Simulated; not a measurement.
# Starting-point dependence of the GW gap of InSe (R3m), part 2 of 2

Aim: G0W0 for InSe (R3m) on several starting functionals, at one mesh, band count and screening cutoff.

G0W0 on several functionals, plane waves, PAW. Known limits of the many-body steps: not at the basis limit; screening runs away on this mesh; no spin-orbit coupling.

So far. Step 2 (G0W0 on LDA): The gap on the mesh goes from 0.21 eV to 0.81 eV, a correction of +0.60 eV. The program marks an edge row as in doubt. Between the two edge states, bare exchange in place of the xc potential would open the gap by 4.54 eV, and correlation takes back 3.94 eV.

The database entry behind the starting cell differs from later determinations by our own check (c about 1.5 % long), so it need not match the best structure at ambient conditions.

In doubt: masses and optical values from hybrid runs of this build are listed as unsure (step 4), which bears on the screening that GW takes from such a start.

## 3. G0W0 on r2SCAN

One-shot GW remembers its start. Another functional's orbitals and levels show by how much.

This step: G0W0 on r2SCAN, plane waves, PAW.

File input.yaml:

```yaml
crystal:
  lattice:
    - [2.0, 1.1547005384, 8.44]
    - [-2.0, 1.1547005384, 8.44]
    - [0.0, -2.3094010768, 8.44]
  atoms:
    - { symbol: In, position: [0.0, 0.0, 0.0] }
    - { symbol: In, position: [0.1114, 0.1114, 0.1114] }
    - { symbol: Se, position: [0.6165, 0.6165, 0.6165] }
    - { symbol: Se, position: [0.8281, 0.8281, 0.8281] }
kpoints:
  mp_grid: { grid: [4, 4, 4] }
hamiltonian:
  xc: r2scan
scf:
  occupations: { method: fixed }
gw:
  n_empty_bands: 349
  ecut_chi: 120
  qp_bands: [v2, c2]
  qp_kpoints: band_edges
  screening: { model: contour_deformation }
```

Launch:

```bash
dft run input.yaml --threads 3 --pin off --max-ram 92160MiB --backend cuda --events-out ev --progress --plain --runs-dir out --devices 1 --max-vram 13GiB  # rebuilt from the run's record
```

Numbers of over 12 decimals in the logs are rounded to 6 here.

The program printed:

```text
GPUs: using 1 of 1 available (devices: 1).
[...]
GPU FFT provider: cuFFT
GPU libraries: cuBLAS 13.8.2, cuFFT 12.4.0, cuSOLVER 12.3.4
Crystal: 4 atoms, lattice volume = 116.948 Å³
Basis set: ecut = 500 eV, 2965 PW (Γ), exchange–correlation on 256×256×256 points (64 copies of the dense FFT grid, shifted against one another)
Bands: 35, of which v1, the nominal top of the filled ones, is band 29 counted from 1 (28 counted from 0)
Symmetry: 6 space group operations
[...]
k-points: 13 of 64 (time reversal used)
[...]
GPU buffer pool allocated for 262144 grid points (all kernels)
[...]
SCF iter   1: F=—  HF=-22182.513806 eV  |F-HF|=—  |Δ(HF+E_count)|=         —  Δρ=6.19e-3  dr2=3.79e-2  dr2_τ=1.63e-2  ethr=1.77e-3  ⟨swp⟩=5.0  Hψ=1636  notcnv=0  defer=52
[...]
SCF iter   7: F=-22182.526813 eV  HF=-22182.526813 eV  |F-HF|=1.94e-8  |Δ(HF+E_count)|=   2.42e-7  Δρ=4.89e-6  dr2=3.93e-8  dr2_τ=2.17e-9  ethr=1.72e-10  ⟨swp⟩=9.5  Hψ=1740  notcnv=0
SCF 1 converged in 7 iterations: F = -22182.526813 eV  dr2 = 3.93e-8
[...]
NSCF: frozen V_eff on 13 k-points
[...]
G₀W₀ screening: q 1/13
[... further progress lines ...]
[...]
SCF converged after 7 iterations
Free energy (F): -22182.526813 eV
[...]
Internal energy: -22182.526813 eV  (E = F + TS)
E sigma→0 (E₀):  -22182.526813 eV
Fermi energy:    7.061300 eV
[...]
--- Band table (eV; the first three rows and the last of 13) ---
  k-point 0: bands = [... 25 lower, 5.6972, 5.6972, 5.7897, 5.7897, 9.1163, 9.6448, 11.8005, 11.8005, ... 2 higher]
  k-point 1: bands = [... 25 lower, 4.9589, 5.0949, 5.2313, 6.0258, 9.4079, 9.6048, 11.5174, 11.7386, ... 2 higher]
  k-point 2: bands = [... 25 lower, 4.6266, 4.6374, 4.7376, 5.3410, 8.5521, 9.3540, 11.0638, 11.4251, ... 2 higher]
  k-point 12: bands = [... 25 lower, 5.6266, 5.8666, 5.8666, 7.0613, 7.9252, 9.6901, 11.7184, 11.7184, ... 2 higher]
[...]
1    28      5.2313   -17.6798     1.8643   -15.3716  0.7576     4.7828     4.7874  root
     1    29      6.0258   -15.7995     1.3063   -14.0203  0.7680     5.5477     5.5530  root
     1    30      9.4079    -7.7182    -3.7299   -11.5787  0.7953     9.5388     9.5385  root
     1    31      9.6048    -9.7495    -3.8090   -13.8096  0.7832     9.8571     9.8559  root
     2    28      4.7376   -17.2834     1.9977   -14.8170  0.7513     4.2631     4.2690  root
     2    29      5.3410   -15.5083     1.4290   -13.5842  0.7644     4.8403     4.8459  root
     2    30      8.5521    -7.7342    -3.3849   -11.1958  0.8006     8.6288     8.6288  root
     2    31      9.3540    -9.6547    -3.7942   -13.6887  0.7838     9.5950     9.5938  root
[...]
12    28      5.8666   -18.3293     1.7385   -16.1895  0.7635     5.4622     5.4653  root
    12    29      7.0613   -16.3134     0.8499   -15.0772  0.7786     6.6735     6.6751  root
    12    30      7.9252   -10.1624    -3.3090   -13.6002  0.8012     8.0541     8.0540  root
    12    31      9.6901    -8.0609    -4.0084   -12.2070  0.7941     9.8280     9.8277  root
```

The job ended after 80 s (1 × NVIDIA H100 80GB HBM3 (shared by 6 runs) with 3 threads of AMD EPYC 7R13 (Zen 3), shared host; peak memory 2.3 GiB).

This step gave:

```
bands summed                                 : 378
RPA ε∞ on this mesh (eigenvalues)            : 7.956, 7.956, 10.49
plane waves in the screening matrix          : 363
q-points in the mesh                         : 64
G0W0 gap on the mesh                         : 1.379 eV
k of the valence top                         : -0.5, -0.5, -0.5
k of the conduction bottom                   : -0.5, -0.5, -0.5
starting gap on the mesh                     : 0.8639 eV
Z at the valence top                         : 0.7786
Z at the conduction bottom                   : 0.8012
least direct G0W0 gap on the computed points : 1.379 eV
```

Against the run with 4×4×4 mesh, 349 empty bands, screening to 120 eV on LDA, the gap moves by +0.56 eV, while the start moved by +0.65 eV.

## 4. G0W0 on HSE06

This step: G0W0 on HSE06, plane waves, PAW.

Changes to input.yaml since step 3:

```diff
@@ -13,3 +13,3 @@
 hamiltonian:
-  xc: r2scan
+  xc: hse06
 scf:
```

The program printed:

```text
GPUs: using 1 of 1 available (devices: 1).
[...]
davidson cushion auto → on  (no smearing: the cushion is to keep the highest requested band from converging to the state above it; pin scf.eigensolver.cushion to override)
[...]
GPU FFT provider: cuFFT
GPU libraries: cuBLAS 13.8.2, cuFFT 12.4.0, cuSOLVER 12.3.4
Crystal: 4 atoms, lattice volume = 116.948 Å³
Basis set: ecut = 420 eV, 2309 PW (Γ)
[...]
2    30      8.6823    -7.4339    -3.3481   -10.7634  0.8132     8.6636     8.6636  root
     2    31      9.5948    -9.3792    -3.7504   -13.2039  0.7994     9.6692     9.6691  root
[...]
12    28      5.6014   -18.2079     1.6276   -16.3064  0.7795     5.3265     5.3274  root
    12    29      6.8726   -16.2048     0.8259   -15.0695  0.7936     6.5628     6.5632  root
    12    30      8.0561    -9.8748    -3.3320   -13.2543  0.8140     8.1036     8.1035  root
    12    31      9.8311    -7.9417    -3.9347   -11.9341  0.8072     9.8888     9.8887  root
[key lines of the parts left out:]
Free energy (F): -22146.860703 eV
Fermi energy:    6.872648 eV
```

Elapsed: 1.9 min, on 1 × NVIDIA H100 80GB HBM3 (shared by 6 runs) with 3 threads; peak memory 2.1 GiB; 2.6 min of CPU time.

Numbers from this step:

- bands summed: 378
- RPA ε∞ on this mesh (eigenvalues): 7.032, 7.032, 7.452
- plane waves in the screening matrix: 363
- G0W0 gap on the mesh: 1.540 eV
- k of the valence top: -0.5, -0.5, -0.5
- k of the conduction bottom: -0.5, -0.5, -0.5
- starting gap on the mesh: 1.183 eV
- least direct G0W0 gap on the computed points: 1.540 eV

Against the run with 4×4×4 mesh, 349 empty bands, screening to 120 eV on r2SCAN, the gap moves by +0.16 eV, while the start moved by +0.32 eV.

## 5. Side by side

All on the 4×4×4 mesh with 349 empty bands and screening to 120 eV. Times are wall times on 1 × NVIDIA H100 80GB HBM3 (shared by 6 runs) with 3 threads of AMD EPYC 7R13 (Zen 3), shared host, good to a factor of about two.

```
 start  starting gap (eV)  shift (eV)  G0W0 gap (eV)  RPA ε∞ (harmonic mean)  Z (valence, conduction)     time
   LDA               0.21       +0.60           0.81                   16.51               0.70, 0.72     34 s
r2SCAN               0.86       +0.52           1.38                    8.65               0.78, 0.80     80 s
 HSE06               1.18       +0.36           1.54                    7.17               0.79, 0.81  1.9 min
```

How the two edges are built up, in eV (the quasiparticle level is the starting level plus Σx plus Σc less Vxc):

```
   run               edge  start      Σx     Σc     Vxc     Z    QP
   LDA        valence top   6.98  -15.98   0.68  -15.07  0.70  6.74
   LDA  conduction bottom   7.19  -10.60  -3.26  -14.22  0.72  7.55
r2SCAN        valence top   7.06  -16.31   0.85  -15.08  0.78  6.68
r2SCAN  conduction bottom   7.93  -10.16  -3.31  -13.60  0.80  8.05
 HSE06        valence top   6.87  -16.20   0.83  -15.07  0.79  6.56
 HSE06  conduction bottom   8.06   -9.87  -3.33  -13.25  0.81  8.10
```

For a hybrid start, Vxc holds its share of exact exchange.

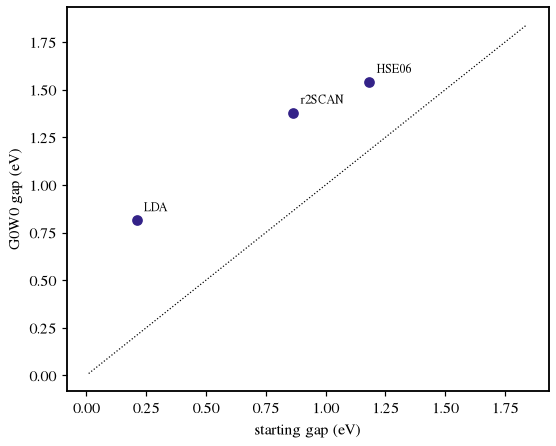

G0W0 gap against starting gap; on the dotted line the correction would vanish.

## 6. What came out

```yaml
g0w0_lda: 0.81 eV (start 0.21 eV)
g0w0_r2scan: 1.38 eV (start 0.86 eV)
g0w0_hse06: 1.54 eV (start 1.18 eV)
known_limits: not at the basis limit; screening runs away on this mesh; no spin-orbit coupling
```

In words: The starting gaps span 0.97 eV and the G0W0 gaps 0.73 eV. Between LDA and HSE06, 0.73 eV of the 0.97 eV survives, 75 %. The smallest correction, +0.36 eV, is on HSE06, the start nearest to reproducing itself. Bands and cutoff are finite, so the gap is not at the basis limit. The miss can reach some tenths of an eV and take either sign; the mesh is an error of its own. For the LDA start: On this mesh the RPA ε∞ passes 90, more than nearly any semiconductor shows; a coarse mesh does this where one point with a narrow direct gap carries much weight. The screening is then too strong, and the G0W0 gap should not be taken as the material's. The many-body steps are scalar-relativistic: spin-orbit coupling is not in them. The program marks a band-edge row as in doubt, so the gap is less sure than its digits.

[Paths, hosts, dates, memory and timing lines, banners, echoed tables and standing remarks are left out of the program output.]

[Logs are printed without paths, hosts, clocks, repeated set-up lines and the standing remarks that a program may print on its own settings, such as how far it seeks lower states.]

[Runs of the session that timed out or met a known fault of the program may be left out.]

[Cells called generated may have been cut or substituted from an entry of the Crystallography Open Database or the Materials Project.]

[Hosts, paths, dates, database ids (printed as entryN), source tags and the programs' standing remarks are cut or masked in the printed files.]
